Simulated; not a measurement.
Run report: Ni, single-point calculation

Ni (4 atoms in the cell), computed with DFT, LDA, PAW with the program's default frozen-core files, scalar-relativistic, spin-polarised.

The structure derives from an entry of the Crystallography Open Database. It belongs to a series of runs on one base structure; here: parallel moments, PAW files. Figures and captions count atoms from 1; the log counts them from 0 in places.

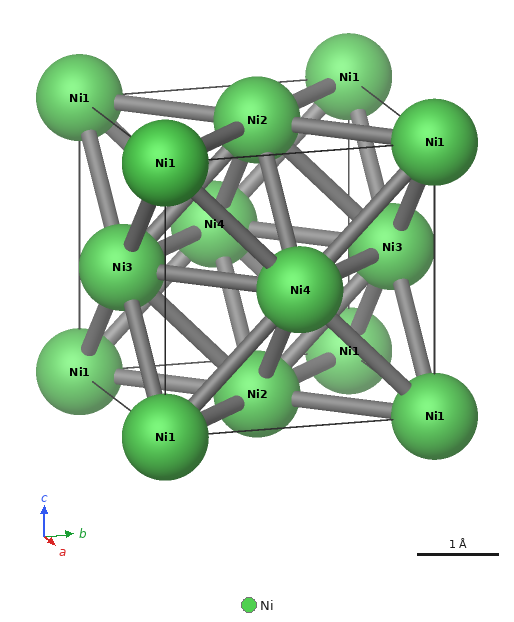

Figure 1. The structure as given in the input (ball-and-stick view of the cell of the calculation, seen slightly off an axis; atoms are numbered from 1 in the order of the input).

**Input file**
```yaml
crystal:
  lattice:
    - [3.52387, 0.0, 0.0]
    - [0.0, 3.52387, 0.0]
    - [0.0, 0.0, 3.52387]
  atoms:
    - { symbol: Ni, position: [0.0, 0.0, 0.0], spin: 1.5 }
    - { symbol: Ni, position: [0.5, 0.5, 0.0], spin: 1.5 }
    - { symbol: Ni, position: [0.5, 0.0, 0.5], spin: 1.5 }
    - { symbol: Ni, position: [0.0, 0.5, 0.5], spin: 1.5 }
magnetization:
  spin_polarized: true
kpoints:
  mp_grid: { grid: [9, 9, 9] }
scf:
  occupations: { method: fermi_dirac, width: 0.1 }
  lower_state_search: "off"
hamiltonian:
  xc: lda
  pseudopotentials: { kind: paw }
output:
  forces: true
  stress: true
  eigenvalues: true
  write_density: true
  write_potential: true
  elf: true
  volumetric_format: npy
```

Run on 2 threads of Arm Neoverse V1, 24 GiB of memory available, shared host.

Launched with:
```bash
dft run input.yaml --threads 2 --pin off --max-ram 6144MiB --backend cpu --events-out ev --progress --plain --runs-dir out
```

**What the program printed**
```
Engine: dft, aarch64-unknown-linux-gnu
Pseudopotentials: kind: paw
Pseudopotential: Ni, paw, valence charge 18, recommended cutoff 420 eV (normal), Ni.paw
Functional definition: SPW92
  exchange = slater_x
  correlation = pw_c
Crystal: 4 atoms, lattice volume = 43.758 Å³
Basis set: ecut = 420 eV, 847 PW (Γ)
Bands: 47, of which v1, the nominal top of the filled ones, is band 36 counted from 1 (35 counted from 0)
Symmetry: 192 space group operations
Space group: Fm-3m (ITA 225), of the structure as read, at distance tolerance 3.5e-5 Å
Magnetic group: BNS 225.116 (UNI 1618), of the structure as read, at distance tolerance 3.5e-5 Å
k-points: 35 of 729
Non-local potential: Ni, projectors of the file, l = 0: 3, l = 1: 2, l = 2: 3, l = 3: 1
PAW form: soft (Blöchl's): semilocal exchange-correlation on the pseudo side does not see the compensation charge
PAW frozen core: Ni, regenerated for the run's functional, and the local potential with it (the file was generated under x = pbe(κ = 0.804, μ = 0.2195149727645171), c = pbe(β = 0.06672455060314922))
PAW one-centre angular grid: Ni, 590 points (default); XC on 64 Gauss nodes
Initial density: superposition of atomic densities (chi_scale 0.1, normalization cell)
Starting moments: Σ|m| = 6 μB on 4 of 4 sites
Initial wavefunctions: pseudopotential atomic-orbital guess
Functional: x = slater, c = lda
iter 1 solved again at ethr=2.50e-5 eV; its pass at ethr=3.10e-3 eV (dr2=1.80e-2 eV) is discarded
SCF iter   1: F=—  HF=-23092.915917 eV  |F-HF|=—  |Δ(HF+E_count)|=         —  Δρ=7.03e-2 (↑7.03e-2 ↓6.93e-2)  dr2=1.82e-2  dr2_m=1.93e0  M=3.273 μB ∫|m|=3.498 μB  β_m=0.30  ethr=2.50e-5  ⟨swp⟩=2.0  Hψ=16857  notcnv=0
preconditioner: auto → Kerker (q_TF=auto, 2.964 Å⁻¹)  [metal: Δε(μ)=0.009 eV  Ē_g=10.578 eV  σ=0.100 eV  W_gap=0.02  n_scr=18 (ndim 8)  ℏωp=35.5 eV  f_vac=0.000  D(μ)=6.25/eV (n_scr^D=92)]
spin=Collinear: Kerker preconditioning applied to the charge; magnetization (m = ρ↑ − ρ↓) channel mixes plain (no charge-response kernel on spin).
SCF iter   2: F=—  HF=-23093.111988 eV  |F-HF|=—  |Δ(HF+E_count)|=   1.96e-1  Δρ=6.11e-2 (↑5.03e-2 ↓6.11e-2)  dr2=3.97e-2  dr2_m=1.23e0  M=3.081 μB ∫|m|=3.343 μB  β_m=0.30  ethr=2.50e-5  ⟨swp⟩=2.0  Hψ=5455  notcnv=0
SCF iter   3: F=—  HF=-23093.234063 eV  |F-HF|=—  |Δ(HF+E_count)|=   1.22e-1  Δρ=4.93e-2 (↑3.97e-2 ↓4.93e-2)  dr2=3.25e-2  dr2_m=7.84e-1  M=2.937 μB ∫|m|=3.222 μB  β_m=0.30  ethr=2.50e-5  ⟨swp⟩=1.7  Hψ=4135  notcnv=0
SCF iter   4: F=—  HF=-23093.304644 eV  |F-HF|=—  |Δ(HF+E_count)|=   7.06e-2  Δρ=3.61e-2 (↑3.61e-2 ↓3.54e-2)  dr2=1.29e-3  dr2_m=5.12e-1  M=2.815 μB ∫|m|=3.114 μB  β_m=0.30  ethr=2.50e-5  ⟨swp⟩=2.0  Hψ=6179  notcnv=0
SCF iter   5: F=—  HF=-23093.344783 eV  |F-HF|=—  |Δ(HF+E_count)|=   4.01e-2  Δρ=3.05e-2 (↑2.80e-2 ↓3.05e-2)  dr2=3.51e-3  dr2_m=3.43e-1  M=2.709 μB ∫|m|=3.017 μB  β_m=0.30  ethr=1.79e-6  ⟨swp⟩=2.0  Hψ=5388  notcnv=0
SCF iter   6: F=—  HF=-23093.370085 eV  |F-HF|=—  |Δ(HF+E_count)|=   2.53e-2  Δρ=2.48e-2 (↑2.48e-2 ↓2.15e-2)  dr2=3.09e-3  dr2_m=2.14e-1  M=2.648 μB ∫|m|=2.956 μB  β_m=0.30  ethr=1.79e-6  ⟨swp⟩=2.5  Hψ=5784  notcnv=0
SCF iter   7: F=—  HF=-23093.384979 eV  |F-HF|=—  |Δ(HF+E_count)|=   1.49e-2  Δρ=1.96e-2 (↑1.96e-2 ↓1.81e-2)  dr2=5.75e-4  dr2_m=1.42e-1  M=2.586 μB ∫|m|=2.894 μB  β_m=0.30  ethr=1.79e-6  ⟨swp⟩=1.6  Hψ=4049  notcnv=0
SCF iter   8: F=—  HF=-23093.394483 eV  |F-HF|=—  |Δ(HF+E_count)|=   9.50e-3  Δρ=1.56e-2 (↑1.56e-2 ↓1.48e-2)  dr2=1.88e-4  dr2_m=9.24e-2  M=2.542 μB ∫|m|=2.847 μB  β_m=0.30  ethr=7.98e-7  ⟨swp⟩=2.3  Hψ=4699  notcnv=0
Mixer restart at iter 8: flushing history
spin-set hold released at iteration 8 (site moments contracting): the magnetisation degrees of freedom join the quasi-Newton model from the next iteration; the mixer history was flushed
SCF iter   9: F=—  HF=-23093.400341 eV  |F-HF|=—  |Δ(HF+E_count)|=   5.86e-3  Δρ=1.23e-2 (↑1.23e-2 ↓1.21e-2)  dr2=1.78e-5  dr2_m=5.99e-2  M=2.509 μB ∫|m|=2.809 μB  β_m=0.53  ethr=2.61e-7  ⟨swp⟩=2.4  Hψ=5302  notcnv=0
SCF iter  10: F=—  HF=-23093.409996 eV  |F-HF|=—  |Δ(HF+E_count)|=   9.66e-3  Δρ=2.81e-3 (↑2.81e-3 ↓1.73e-3)  dr2=2.36e-4  dr2_m=2.05e-3  M=2.409 μB ∫|m|=2.682 μB  β_m=0.61  ethr=2.47e-8  ⟨swp⟩=2.8  Hψ=6977  notcnv=0
SCF iter  11: F=—  HF=-23093.410294 eV  |F-HF|=—  |Δ(HF+E_count)|=   2.98e-4  Δρ=8.74e-4 (↑4.01e-4 ↓8.74e-4)  dr2=3.44e-4  dr2_m=4.23e-5  M=2.385 μB ∫|m|=2.648 μB  β_m=0.56  ethr=2.47e-8  ⟨swp⟩=2.6  Hψ=6507  notcnv=0
SCF iter  12: F=—  HF=-23093.410255 eV  |F-HF|=—  |Δ(HF+E_count)|=   3.95e-5  Δρ=2.16e-4 (↑1.90e-4 ↓2.16e-4)  dr2=2.47e-6  dr2_m=1.59e-5  M=2.386 μB ∫|m|=2.646 μB  β_m=0.78  ethr=2.47e-8  ⟨swp⟩=2.1  Hψ=5812  notcnv=0
SCF iter  13: F=—  HF=-23093.410278 eV  |F-HF|=—  |Δ(HF+E_count)|=   2.31e-5  Δρ=6.00e-5 (↑5.79e-5 ↓6.00e-5)  dr2=2.62e-6  dr2_m=1.22e-7  M=2.386 μB ∫|m|=2.642 μB  β_m=0.89  ethr=3.44e-9  ⟨swp⟩=2.2  Hψ=5453  notcnv=0
SCF iter  14: F=—  HF=-23093.410278 eV  |F-HF|=—  |Δ(HF+E_count)|=   3.14e-8  Δρ=1.84e-5 (↑1.84e-5 ↓5.38e-6)  dr2=1.33e-7  dr2_m=1.88e-8  M=2.386 μB ∫|m|=2.641 μB  β_m=0.87  ethr=3.44e-9  ⟨swp⟩=1.7  Hψ=3810  notcnv=0
SCF iter  15: F=-23093.410278 eV  HF=-23093.410278 eV  |F-HF|=2.25e-9  |Δ(HF+E_count)|=   1.63e-8  Δρ=4.06e-6 (↑1.89e-6 ↓4.06e-6)  dr2=7.27e-9  dr2_m=5.26e-10  M=2.386 μB ∫|m|=2.641 μB  ethr=1.39e-10  ⟨swp⟩=9.4  Hψ=19343  notcnv=0
SCF 1 converged in 15 iterations: F = -23093.410278 eV  dr2 = 7.27e-9
  greatest PAW one-centre occupation: 1.002 electrons in one spin orbital (limit 2), on the Ni atom at site 3 (counted from 0), in its partial waves of l = 1
```

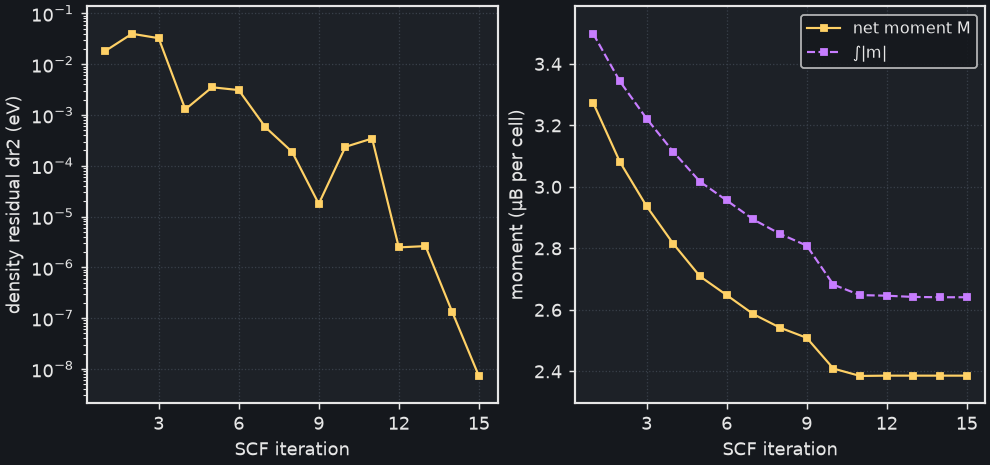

Figure 2. Convergence of the self-consistent field: density residual dr2 and magnetic moment against the SCF iteration. The residual falls unevenly and jumps up by a factor of two or more 3 times on the way down. The net moment goes from 3.3 to 2.4 μB per cell.

```
SCF converged after 15 iterations
Magnetization: 2.3857 μB (37.1929 up, 34.8071 down)
Absolute magnetization: 2.6442 μB (∫|ρ↑−ρ↓|, with the PAW one-centre terms)
Spin contamination: 0.0173 ħ² per cell (⟨S²⟩ above its minimum at these occupations)
Per-site moments (μB) at R_I (Å): [(0.624441703295005, 1.0278478538706837), (0.624441703295005, 1.0278478538706837), (0.624441703295005, 1.0278478538706837), (0.624441703295005, 1.0278478538706837)]
Free energy (F): -23093.410278 eV
Harris-Foulkes:  -23093.410278 eV  (|F-HF|=2.25e-9)
Internal energy: -23093.188298 eV  (E = F + TS)
E sigma→0 (E₀):  -23093.299288 eV
Entropy (-TS):   -0.221979 eV (-55.495 meV/atom)
Fermi energy:    17.574265 eV
--- Per-component energies (eV) ---
  E_band       = -1160.483591
  E_kinetic    = 1130.752188
  E_local      = -13792.380819  (includes V_loc(G=0)·N_el)
  E_nonlocal   = 2553.899806
  E_hartree    = 5742.466639
  E_xc         = -337.859556
  E_vxc        = -437.354352  (∫ρ·V_xc dr)
  E_paw        = -6251.399287  (= ΣΔE_a)
  E_vpaw       = -2100.322718  (= ΣTr[D̂ρ^β])
  E_aug_tail   = 0.002026  (compensation charges beyond the density's cutoff)
  E_ewald      = -12140.405777
  E_core_change = 1.736482  (= ΣΔE_core)
  E_smearing   = -0.221979  (= −TS)
  E_closure    = -0.000000  (closes the sum)
  Σ components = -23093.410278   (vs F -23093.410278, Δ=0.00e0)
--- Forces (eV/Å), atoms counted from 1 ---
  atom   1  Ni    -0.00000000    -0.00000000     0.00000000
  atom   2  Ni    -0.00000000    -0.00000000    -0.00000000
  atom   3  Ni     0.00000000    -0.00000000     0.00000000
  atom   4  Ni    -0.00000000    -0.00000000     0.00000000
  max |Σ_I F_I| component: 5.60e-29 eV/Å
--- Stress (GPa, compression-positive) ---
      -17.577192       0.000000       0.000000
        0.000000     -17.577192       0.000000
       -0.000000      -0.000000     -17.577192
  P = ⅓ Tr σ = -17.5772 GPa (-175.772 kbar)
--- Band table (eV; the first three rows and the last of 70) ---
  k-point 0 ↑: bands = ["-85.1718", "-85.1264", "-85.1264", "-85.1264", "-46.0625", "-46.0625", "-46.0625", "-45.9367", "-45.9367", "-45.9367", "-45.9367", "-45.9367", "-45.9367", "-45.8540", "-45.8540", "-45.8540", "8.5104", "12.9419", "12.9419", "12.9419", "13.4355", "13.4355", "13.4355", "15.2177", "15.2177", "15.2177", "16.3628", "16.3628", "17.0816", "17.0816", "17.0816", "17.2104", "17.2104", "17.2104", "17.2104", "17.2104", "17.2104", "19.9323", "19.9323", "19.9323", "26.7120", "26.7120", "26.7120", "32.2109", "32.2109", "32.2109", "32.2109"]
  k-point 1 ↑: bands = ["-85.1705", "-85.1277", "-85.1264", "-85.1264", "-46.0587", "-46.0587", "-46.0565", "-45.9405", "-45.9405", "-45.9369", "-45.9369", "-45.9342", "-45.9342", "-45.8606", "-45.8565", "-45.8565", "8.6711", "12.9493", "13.0257", "13.0257", "13.4851", "13.4898", "13.4898", "15.1594", "15.2631", "15.2631", "16.3091", "16.3838", "16.8506", "16.8506", "17.0115", "17.0115", "17.0593", "17.1290", "17.1290", "17.2105", "17.2105", "19.1415", "20.4265", "20.4265", "26.7529", "26.7529", "27.7903", "31.3374", "31.3374", "31.6682", "31.6682"]
  k-point 2 ↑: bands = ["-85.1665", "-85.1317", "-85.1264", "-85.1264", "-46.0479", "-46.0479", "-46.0389", "-45.9514", "-45.9514", "-45.9373", "-45.9373", "-45.9270", "-45.9270", "-45.8793", "-45.8637", "-45.8637", "9.1448", "12.9148", "13.2558", "13.2558", "13.6294", "13.6539", "13.6539", "14.9933", "15.3976", "15.3976", "16.1535", "16.1535", "16.1594", "16.4446", "16.8145", "16.8145", "16.9052", "16.9052", "16.9952", "17.2109", "17.2109", "17.6413", "21.5240", "21.5240", "26.8838", "26.8838", "29.6479", "29.6479", "30.1891", "30.5284", "30.5284"]
  k-point 34 ↓: bands = ["-84.3827", "-84.3813", "-84.3813", "-84.3813", "-45.3450", "-45.3450", "-45.3450", "-45.3411", "-45.1576", "-45.1576", "-45.1576", "-45.1550", "-45.1550", "-45.1550", "-45.1524", "-45.1524", "13.0490", "13.1983", "13.1983", "13.1983", "15.7234", "15.7234", "15.7234", "15.8066", "15.8066", "15.8368", "15.8368", "15.8368", "16.7398", "16.7398", "16.7398", "16.8525", "17.6856", "17.6856", "17.7366", "17.7366", "17.7366", "18.2947", "18.2947", "18.2947", "23.6679", "23.6679", "23.6679", "24.2737", "39.0628", "39.0628", "39.0628"]
```

**File v_z.tsv**
```
# z_ang	v_es[eV]	v_tot_up[eV]	v_tot_dn[eV]
# format = dft-planar-average/11
# xc	lda
# density_cutoff_ev	1680
# datasets	Ni=:simpson_from_first_knot:soft:shift=-2658411
# lattice	3.523870000	0.000000000	0.000000000
# lattice	0.000000000	3.523870000	0.000000000
# lattice	0.000000000	0.000000000	3.523870000
# sites	4
# site	28	0.000000000	0.000000000	0.000000000
# site	28	1.761935000	1.761935000	0.000000000
# site	28	1.761935000	0.000000000	1.761935000
# site	28	0.000000000	1.761935000	1.761935000
0.000000	3.274966e-1	-1.370128e1	-1.366789e1
0.146828	1.168116e0	-1.269568e1	-1.265841e1
0.293656	3.563086e0	-9.859526e0	-9.817420e0
0.440484	7.094396e0	-5.728540e0	-5.694437e0
0.587312	1.097975e1	-1.218993e0	-1.211203e0
0.734140	1.419584e1	2.483331e0	2.459398e0
0.880968	1.552642e1	3.999440e0	3.961117e0
1.027795	1.419584e1	2.483331e0	2.459398e0
1.174623	1.097975e1	-1.218993e0	-1.211203e0
1.321451	7.094396e0	-5.728540e0	-5.694437e0
1.468279	3.563086e0	-9.859526e0	-9.817420e0
1.615107	1.168116e0	-1.269568e1	-1.265841e1
1.761935	3.274966e-1	-1.370128e1	-1.366789e1
1.908763	1.168116e0	-1.269568e1	-1.265841e1
2.055591	3.563086e0	-9.859526e0	-9.817420e0
2.202419	7.094396e0	-5.728540e0	-5.694437e0
2.349247	1.097975e1	-1.218993e0	-1.211203e0
2.496075	1.419584e1	2.483331e0	2.459398e0
2.642902	1.552642e1	3.999440e0	3.961117e0
2.789730	1.419584e1	2.483331e0	2.459398e0
2.936558	1.097975e1	-1.218993e0	-1.211203e0
3.083386	7.094396e0	-5.728540e0	-5.694437e0
3.230214	3.563086e0	-9.859526e0	-9.817420e0
3.377042	1.168116e0	-1.269568e1	-1.265841e1
```

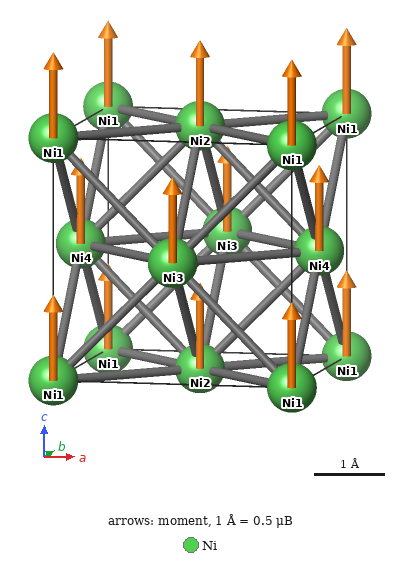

Figure 3. Magnetic moments of the sites as orange arrows (ball-and-stick view of the cell of the calculation, seen slightly off an axis; atoms are numbered from 1 in the order of the input); small moments hardly show. The run is collinear, so the axis drawn is arbitrary. Site moments: all 4 Ni atoms (0.62 μB). They are counted near the atoms and needn't add up to the moment of the cell.

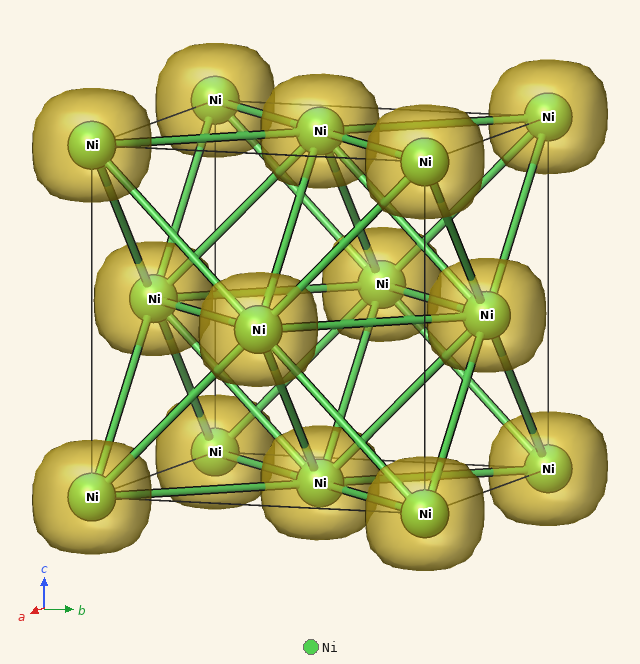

Figure 4. Isosurface of the magnetisation density (up minus down) at +0.15 e/Å³ (yellow), seen slightly off an axis. Sticks mark near contacts. The outline is the cell set on symmetry axes. The cell of the calculation (4 atoms) carries 2.4 μB net. In a PAW calculation such maps are meaningful between the atoms, not at the nuclei.

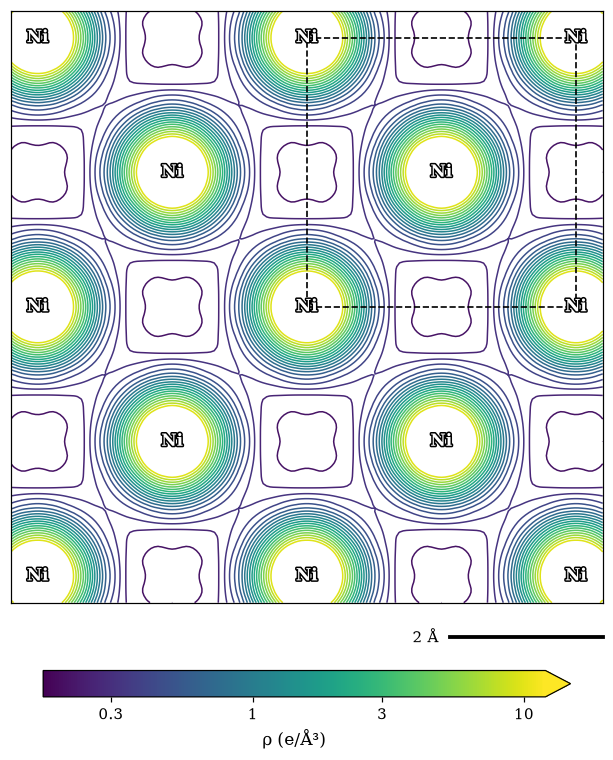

Figure 5. Valence electron density on the (010) plane of the conventional cell. The plane passes through Ni nuclei. Ni–Ni (2.49 Å): the density is about 0.32 e/Å³ at the midpoint. Away from the nuclei the density in this plane falls to 0.17 e/Å³ at its lowest.

**Summary**

```csv
quantity,value
outcome,converged
space group (tolerance 0.01 Å),Fm-3m (225)
electrons treated,72
free energy,−23093.4103 eV
Fermi energy,17.574 eV
net moment of the cell,2.39 μB
integrated absolute moment,2.64 μB
pressure,−17.58 GPa
largest force (length of the vector),under 0.001 eV/Å
wall time,7.9 s (CPU time 15 s)
peak memory,0.38 GiB
```

**Notes**

The cell is under a tension of 17.6 GPa at this level, so it is not at its equilibrium volume.
